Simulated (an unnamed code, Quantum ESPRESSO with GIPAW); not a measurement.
# 13C and 17O NMR of K2CO3, calculated

Aim: the magnetic shielding tensor of every site in K2CO3 and the field gradients at its nuclei.

Method: DFT, PBEsol, plane-wave PAW (pslibrary 1.0.0 recipes), scalar-relativistic, GIPAW; a patched development version of the program, in Quantum ESPRESSO with GIPAW 8.0dev (patched build).

### 1. Set-up

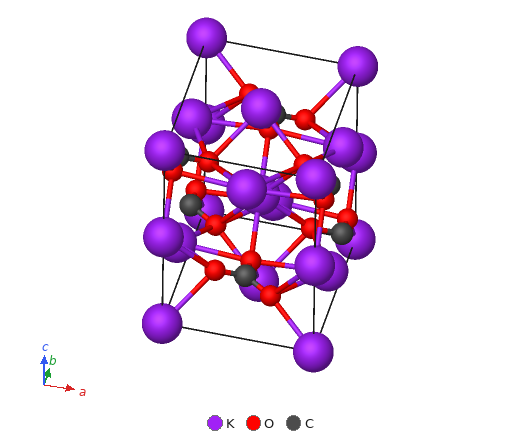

The starting structure, seen slightly off an axis (potassium purple, oxygen red, carbon dark grey). This picture shows the conventional cell, with its axes. Some periodic images of atoms are drawn too.

The cell is an entry of the Crystallography Open Database; it need not be the form that is stable at ambient conditions.

This structure had its atoms relaxed beforehand (DFT, PBEsol, plane-wave PAW, default files (PAW set soft_2), scalar-relativistic, the unnamed code), starting from the database entry, since shieldings follow bond lengths closely.

### 2. Self-consistent run

First the ground state. The response equations take the occupied wavefunctions as exact, so conv_thr is set much tighter than for an energy. No empty states are asked for: the response is solved without them. The mesh has a spacing of 0.26 Å⁻¹ at most. The PAW files were made with ld1.x from the pslibrary 1.0.0 recipes, with GIPAW reconstruction switched on.

Input file scf.in:

```
&control
  calculation = 'scf'
  prefix = 'x'
  outdir = './tmp/'
  pseudo_dir = './'
/
&system
  ibrav = 0
  nat = 12
  ntyp = 3
  ecutwfc = 55
  ecutrho = 330
  nbnd = 40
/
&electrons
  conv_thr = 1.0d-10
  mixing_beta = 0.7
  electron_maxstep = 100
/
ATOMIC_SPECIES
  K 39.098 K.pbesol-spn-kjpaw_psl.1.0.0-gipaw.UPF
  O 15.999 O.pbesol-n-kjpaw_psl.1.0.0-gipaw.UPF
  C 12.011 C.pbesol-n-kjpaw_psl.1.0.0-gipaw.UPF
CELL_PARAMETERS angstrom
  2.83750000 -4.96000000 0.00000000
  2.83750000 4.96000000 0.00000000
  -0.83095905 0.00000000 6.96863194
ATOMIC_POSITIONS crystal
  K 0.00000000 0.00000000 0.50000000
  K 0.00000000 0.00000000 0.00000000
  K 0.33495195 0.66504805 0.25000000
  K 0.66504805 0.33495195 0.75000000
  O 0.58238072 0.78648556 0.70658152
  O 0.21351444 0.41761928 0.79341848
  O 0.41761928 0.21351444 0.29341848
  O 0.78648556 0.58238072 0.20658152
  O 0.20204022 0.79795978 0.75000000
  O 0.79795978 0.20204022 0.25000000
  C 0.33272189 0.66727811 0.75000000
  C 0.66727811 0.33272189 0.25000000
K_POINTS automatic
  5 5 4 0 0 0
```

Launch:

```bash
> mpirun -np 8 pw.x -nk 8 -in scf.in > scf.out
```

Output:

```text
using ibrav=0 with symmetry is DISCOURAGED, use correct ibrav instead

     bravais-lattice index     =            0
     lattice parameter (alat)  =      10.7984  a.u.
     unit-cell volume          =    1323.7064 (a.u.)^3
     number of atoms/cell      =           12
     number of atomic types    =            3
     number of electrons       =        80.00
     number of Kohn-Sham states=           40
     kinetic-energy cutoff     =      55.0000  Ry
     charge density cutoff     =     330.0000  Ry
     scf convergence threshold =      1.0E-10
     mixing beta               =       0.7000
     number of iterations used =            8  plain     mixing
     Exchange-correlation= SLA-PW-PSX-PSC
                           (   1   4  10   8   0   0   0)
[...]
K                 9.00    39.09800     K ( 1.00)
     O                 6.00    15.99900     O ( 1.00)
     C                 4.00    12.01100     C ( 1.00)

      4 Sym. Ops., with inversion, found ( 2 have fractional translation)
[...]
number of k points=    33
[...]
Dense  grid:   133967 G-vectors     FFT dimensions: (  64,  64,  80)

     Smooth grid:    72973 G-vectors     FFT dimensions: (  54,  54,  64)

     Check: negative core charge=   -0.000005

     Initial potential from superposition of free atoms

     starting charge      79.9256, renormalised to      80.0000
     Starting wfcs are   64 randomized atomic wfcs

     Self-consistent Calculation

     iteration #  1     ecut=    55.00 Ry     beta= 0.70
     Davidson diagonalization with overlap
     ethr =  1.00E-02,  avg # of iterations =  2.0

     total energy              =    -727.98261895 Ry
     estimated scf accuracy    <       2.37860148 Ry

     iteration #  2     ecut=    55.00 Ry     beta= 0.70
     Davidson diagonalization with overlap
     ethr =  2.97E-03,  avg # of iterations =  6.2

     total energy              =    -729.04239543 Ry
     estimated scf accuracy    <       2.55098057 Ry

     iteration #  3     ecut=    55.00 Ry     beta= 0.70
     Davidson diagonalization with overlap
     ethr =  2.97E-03,  avg # of iterations =  2.0

     total energy              =    -728.80623327 Ry
     estimated scf accuracy    <       0.57557241 Ry

[...]
total energy              =    -729.42296255 Ry
[...]
iteration # 32     ecut=    55.00 Ry     beta= 0.70
     Davidson diagonalization with overlap
     ethr =  2.21E-13,  avg # of iterations =  5.9

     total energy              =    -729.42296255 Ry
     estimated scf accuracy    <          1.4E-10 Ry

     iteration # 33     ecut=    55.00 Ry     beta= 0.70
     Davidson diagonalization with overlap
     ethr =  1.74E-13,  avg # of iterations =  2.0

     End of self-consistent calculation
     [one-electron energies left out]

!    total energy              =    -729.42296255 Ry
     total all-electron energy =     -5863.256346 Ry
     estimated scf accuracy    <          5.4E-11 Ry

     The total energy is the sum of the following terms:
     one-electron contribution =    -183.81928586 Ry
     hartree contribution      =     130.32037115 Ry
     xc contribution           =     -98.27531035 Ry
     ewald contribution        =    -295.20222142 Ry
     one-center paw contrib.   =    -282.44651608 Ry

     convergence has been achieved in  33 iterations
[...]
JOB DONE.
```

Wall time 6.2 min (8 MPI ranks of Arm Neoverse N1, shared host); peak memory 1.8 GiB.

It converged in 33 cycles to an estimated accuracy of 5e-11 Ry, on 33 irreducible k-points.

### 3. Magnetic response

A uniform field breaks periodicity, so gipaw.x applies it as a wave of small q and takes the limit. It solves for the first-order states, builds the induced current and gets the field at each nucleus by Biot–Savart; the PAW spheres add what the smooth waves miss near the nuclei. pawproj makes the reconstruction use the PAW data sets' own projectors.

Input file nmr.in:

```
&inputgipaw
  job = 'nmr'
  prefix = 'x'
  tmp_dir = './tmp/'
  restart_mode = 'from_scratch'
  verbosity = 'low'
  q_gipaw = 0.01
  spline_ps = .true.
  conv_threshold = 1.0d-11
  use_nmr_macroscopic_shape = .false.
  pawproj(1) = .true.
  pawproj(2) = .true.
  pawproj(3) = .true.
/
```

Launch:

```bash
> mpirun -np 8 gipaw.x -in nmr.in > nmr.out
```

Output:

```text
[banner, memory and clock lines left out]
[a note of our patched build left out]

     Parallelizing q-star over 1 images

     IMPORTANT: XC functional enforced from input :
     Exchange-correlation= PBESOL
                           (   1   4  10   8   0   0   0)
     Any further DFT definition will be discarded
     Please, verify this is what you really want

     Check: negative core charge=   -0.000005
[...]
projs nearly linearly dependent: l=0  n1,n2= 1, 2  s=  0.99583929
[...]
alpha_pv=     57.2632 eV

     spline_ps is .false., expect some extrapolation errors

     q-space interpolation up to    66.00 Rydberg

     GIPAW job: nmr
     NMR macroscopic correction: no
[...]
Computing the magnetic susceptibility     isolve=0    ethr=  0.1000E-10
     Starting from scratch
     k-point #    1 of    33      pool #  1    cpu time:       2.0
[...]
End of magnetic susceptibility calculation

     f-sum rule (1st term):
           -79.6273         -0.0000         -0.0051
            -0.0000        -79.6249         -0.0000
            -0.0051          0.0000        -79.6501

     f-sum rule (2nd term):
            -1.3946          0.0000          0.0052
             0.0000         -1.3971         -0.0000
             0.0051         -0.0000         -1.3717

     f-sum rule (should be   -81.0152):
           -81.0219         -0.0000          0.0001
            -0.0000        -81.0219         -0.0000
             0.0001          0.0000        -81.0218

[... susceptibilities left out ...]
     Contributions to the NMR chemical shifts: -------------------------------

     Macroscopic shape contribution in ppm:                    0.00
             0.0000          0.0000          0.0000
             0.0000          0.0000          0.0000
             0.0000          0.0000          0.0000

     Core contribution in ppm:

     Atom  1  K   pos: ( -0.072709  0.000000  0.609756)  core sigma:        1192.38
     Atom  2  K   pos: (  0.000000  0.000000  0.000000)  core sigma:        1192.38
     Atom  3  K   pos: (  0.460208  0.286524  0.304878)  core sigma:        1192.38
     Atom  4  K   pos: (  0.387499 -0.286524  0.914634)  core sigma:        1192.38
     Atom  5  O   pos: (  0.576979  0.177163  0.861684)  core sigma:         270.50
     Atom  6  O   pos: (  0.198020  0.177163  0.967583)  core sigma:         270.50
     Atom  7  O   pos: (  0.270729 -0.177163  0.357827)  core sigma:         270.50
     Atom  8  O   pos: (  0.649688 -0.177163  0.251929)  core sigma:         270.50
     Atom  9  O   pos: (  0.387499  0.517259  0.914634)  core sigma:         270.50
     Atom 10  O   pos: (  0.460208 -0.517259  0.304878)  core sigma:         270.50
     Atom 11  C   pos: (  0.387499  0.290395  0.914634)  core sigma:         199.99
     Atom 12  C   pos: (  0.460208 -0.290395  0.304878)  core sigma:         199.99

     Bare contribution in ppm:

     Atom  1  K   pos: ( -0.072709  0.000000  0.609756)  bare sigma:         117.78
[...]
Atom  2  K   pos: (  0.000000  0.000000  0.000000)  bare sigma:         117.78
[...]
Atom  3  K   pos: (  0.460208  0.286524  0.304878)  bare sigma:         120.99
[...]
Atom  4  K   pos: (  0.387499 -0.286524  0.914634)  bare sigma:         120.99
[...]
Atom  5  O   pos: (  0.576979  0.177163  0.861684)  bare sigma:          11.21
[...]
Atom  6  O   pos: (  0.198020  0.177163  0.967583)  bare sigma:          11.21
[...]
Atom  7  O   pos: (  0.270729 -0.177163  0.357827)  bare sigma:          11.21
[...]
Atom  8  O   pos: (  0.649688 -0.177163  0.251929)  bare sigma:          11.21
[...]
Atom  9  O   pos: (  0.387499  0.517259  0.914634)  bare sigma:           9.67
[...]
Atom 10  O   pos: (  0.460208 -0.517259  0.304878)  bare sigma:           9.67
[...]
Atom 11  C   pos: (  0.387499  0.290395  0.914634)  bare sigma:         -84.44
[...]
Atom 12  C   pos: (  0.460208 -0.290395  0.304878)  bare sigma:         -84.44
[...]
Diamagnetic contribution in ppm:

     Atom  1  K   pos: ( -0.072709  0.000000  0.609756)  dia sigma:          -3.52
[...]
Atom  2  K   pos: (  0.000000  0.000000  0.000000)  dia sigma:          -3.52
[...]
Atom  3  K   pos: (  0.460208  0.286524  0.304878)  dia sigma:          -3.52
[...]
Atom  4  K   pos: (  0.387499 -0.286524  0.914634)  dia sigma:          -3.52
[...]
Atom  5  O   pos: (  0.576979  0.177163  0.861684)  dia sigma:          17.67
[...]
Atom  6  O   pos: (  0.198020  0.177163  0.967583)  dia sigma:          17.67
[...]
Atom  7  O   pos: (  0.270729 -0.177163  0.357827)  dia sigma:          17.67
[...]
Atom  8  O   pos: (  0.649688 -0.177163  0.251929)  dia sigma:          17.67
[...]
Atom  9  O   pos: (  0.387499  0.517259  0.914634)  dia sigma:          17.69
[...]
Atom  3  K   pos: (  0.460208  0.286524  0.304878)  para sigma:        -218.46
[...]
Atom  4  K   pos: (  0.387499 -0.286524  0.914634)  para sigma:        -218.46
[...]
Atom  5  O   pos: (  0.576979  0.177163  0.861684)  para sigma:         -29.49
[...]
Atom  6  O   pos: (  0.198020  0.177163  0.967583)  para sigma:         -29.49
[...]
Atom  7  O   pos: (  0.270729 -0.177163  0.357827)  para sigma:         -29.49
[...]
Atom  8  O   pos: (  0.649688 -0.177163  0.251929)  para sigma:         -29.49
[...]
Atom  9  O   pos: (  0.387499  0.517259  0.914634)  para sigma:         -33.40
[...]
Atom 10  O   pos: (  0.460208 -0.517259  0.304878)  para sigma:         -33.40
[...]
Atom 11  C   pos: (  0.387499  0.290395  0.914634)  para sigma:         -97.72
[...]
Atom 12  C   pos: (  0.460208 -0.290395  0.304878)  para sigma:         -97.72
[...]
Paramagnetic US occ-occ contribution in ppm:

     Atom  1  K   pos: ( -0.072709  0.000000  0.609756)  para_oo sigma:          -0.98
[...]
Atom  2  K   pos: (  0.000000  0.000000  0.000000)  para_oo sigma:          -0.98
[...]
Atom  3  K   pos: (  0.460208  0.286524  0.304878)  para_oo sigma:          -0.17
[...]
Atom  4  K   pos: (  0.387499 -0.286524  0.914634)  para_oo sigma:          -0.17
[...]
Atom  5  O   pos: (  0.576979  0.177163  0.861684)  para_oo sigma:          -1.74
[...]
Atom  6  O   pos: (  0.198020  0.177163  0.967583)  para_oo sigma:          -1.74
[...]
Atom  7  O   pos: (  0.270729 -0.177163  0.357827)  para_oo sigma:          -1.74
[...]
Atom  8  O   pos: (  0.649688 -0.177163  0.251929)  para_oo sigma:          -1.74
[...]
Atom  9  O   pos: (  0.387499  0.517259  0.914634)  para_oo sigma:          -1.73
[...]
Atom 10  O   pos: (  0.460208 -0.517259  0.304878)  para_oo sigma:          -1.73
[...]
Atom 11  C   pos: (  0.387499  0.290395  0.914634)  para_oo sigma:          -0.55
[...]
Atom 12  C   pos: (  0.460208 -0.290395  0.304878)  para_oo sigma:          -0.55
[...]
Paramagnetic US L_R Q_R contribution in ppm:

     Atom  1  K   pos: ( -0.072709  0.000000  0.609756)  para_lq sigma:         105.42
[...]
Atom  2  K   pos: (  0.000000  0.000000  0.000000)  para_lq sigma:         105.42
[...]
Atom  3  K   pos: (  0.460208  0.286524  0.304878)  para_lq sigma:         106.43
[...]
Atom  4  K   pos: (  0.387499 -0.286524  0.914634)  para_lq sigma:         106.43
[...]
Atom  5  O   pos: (  0.576979  0.177163  0.861684)  para_lq sigma:        -217.26
[...]
Atom  6  O   pos: (  0.198020  0.177163  0.967583)  para_lq sigma:        -217.26
[...]
Atom  7  O   pos: (  0.270729 -0.177163  0.357827)  para_lq sigma:        -217.26
[...]
Atom  8  O   pos: (  0.649688 -0.177163  0.251929)  para_lq sigma:        -217.26
[...]
Atom  9  O   pos: (  0.387499  0.517259  0.914634)  para_lq sigma:        -217.15
[...]
Atom 10  O   pos: (  0.460208 -0.517259  0.304878)  para_lq sigma:        -217.15
[...]
Atom 11  C   pos: (  0.387499  0.290395  0.914634)  para_lq sigma:         -28.95
[...]
Atom 12  C   pos: (  0.460208 -0.290395  0.304878)  para_lq sigma:         -28.95
[...]
Total NMR chemical shifts in ppm: ---------------------------------------
     (adopting the Simpson convention for anisotropy and asymmetry)-----------

     Atom  1  K   pos: ( -0.072709  0.000000  0.609756)  Total sigma:        1162.63
          1154.8469         -2.4262         -6.4363
            -3.1440       1161.4035         -4.2453
            -5.5820         -3.5092       1171.6388

     K       1    anisotropy:     17.40    eta:    0.9371
[...]
Atom  2  K   pos: (  0.000000  0.000000  0.000000)  Total sigma:        1162.63
[... its tensor is left out ...]
     Atom  3  K   pos: (  0.460208  0.286524  0.304878)  Total sigma:        1197.66
          1208.2668         -0.0000          4.5651
            -0.0000       1201.2566         -0.0000
             8.8997         -0.0000       1183.4564

     K       3    anisotropy:    -23.87    eta:    0.5479
[...]
Atom  4  K   pos: (  0.387499 -0.286524  0.914634)  Total sigma:        1197.66
[... its tensor is left out ...]
     Atom  5  O   pos: (  0.576979  0.177163  0.861684)  Total sigma:          50.89
            33.8722        -47.3465         33.3561
           -46.8852        -31.3901         10.4341
            25.3678         13.7033        150.1892

     O       5    anisotropy:   -164.76    eta:    0.9355
[...]
Atom  6  O   pos: (  0.198020  0.177163  0.967583)  Total sigma:          50.89
[... its tensor is left out ...]
     Atom  7  O   pos: (  0.270729 -0.177163  0.357827)  Total sigma:          50.89
[... its tensor is left out ...]
     Atom  8  O   pos: (  0.649688 -0.177163  0.251929)  Total sigma:          50.89
[... its tensor is left out ...]
     Atom  9  O   pos: (  0.387499  0.517259  0.914634)  Total sigma:          45.58
           -49.5663         -0.0000         50.1496
            -0.0000         47.8984          0.0000
            47.4440          0.0000        138.4214

     O       9    anisotropy:   -160.59    eta:    0.9568
[...]
Atom 10  O   pos: (  0.460208 -0.517259  0.304878)  Total sigma:          45.58
[... its tensor is left out ...]
     Atom 11  C   pos: (  0.387499  0.290395  0.914634)  Total sigma:          -7.36
           -24.2344          0.0000         16.9939
             0.0000        -29.6423         -0.0000
            16.7573         -0.0000         31.7982

     C      11    anisotropy:     65.77    eta:    0.0164
[...]
Atom 12  C   pos: (  0.460208 -0.290395  0.304878)  Total sigma:          -7.36
[... its tensor is left out ...]
```

Run time: 50 min. Hardware: 8 MPI ranks; peak memory 0.88 GiB; 6.4 h of CPU time.

The f-sum rule is met to 0.0067 of 81.0 (0.008 %). Converged shieldings require that this miss be small, but a small miss does not prove them.

From the symmetric part of each tensor, with principal values σ11 ≤ σ22 ≤ σ33: σ_iso is their mean, the span is σ33 − σ11 and the skew 3(σ_iso − σ22)/span. (gipaw.x prints an anisotropy in another convention.)

```csv
site,atom no.,atoms in cell,σ_iso (ppm),span (ppm),skew
K(1),1,2,1162.6,22.8,0.05
K(2),3,2,1197.7,28.2,-0.38
O(1),5,4,50.9,216.1,-0.05
O(2),9,2,45.6,211.8,-0.03
C,11,2,-7.4,66.1,0.98
```

The macroscopic shape term is switched off. For a spherical sample the valence susceptibility of this run would add about 8 ppm to every site, a rough estimate, since the susceptibility converges slowly and lacks part of the PAW terms. Differences within the crystal don't depend on it, but shieldings of different compounds can't be compared to better than a few ppm without it.

In this run the largest span is that of O(1) (site symmetry 1), with principal values -58.9, 54.4 and 157.2 ppm. On O(1) the middle shielded direction lies along its short bond to C. On O(2) the middle shielded direction lies along its short bond to C.

How the isotropic values are made up (ppm). The core part is that of the free atom's core; bare is the current of the smooth valence states; the last two are what the PAW spheres add to the diamagnetic and the paramagnetic current:

```csv
site,core,bare,"reconstruction, dia","reconstruction, para"
K(1),1192.4,117.8,-3.5,-144.0
K(2),1192.4,121.0,-3.5,-112.2
O(1),270.5,11.2,17.7,-248.5
O(2),270.5,9.7,17.7,-252.3
C,200.0,-84.4,4.3,-127.2
```

[end of part 1 of 2]

[Banner, clock, file and message-heading lines were taken out of the pw.x and gipaw.x logs.]

[Logs are printed without paths, hosts, clocks, repeated set-up lines and the standing remarks that a program may print on its own settings, such as how far it seeks lower states.]

[Hosts, paths, dates, database ids (printed as entryN), source tags and the programs' standing remarks are cut or masked in the printed files.]

[Where no reference line passes its bar on scatter, no shift is given, so a measured shift of this compound may stand uncompared.]
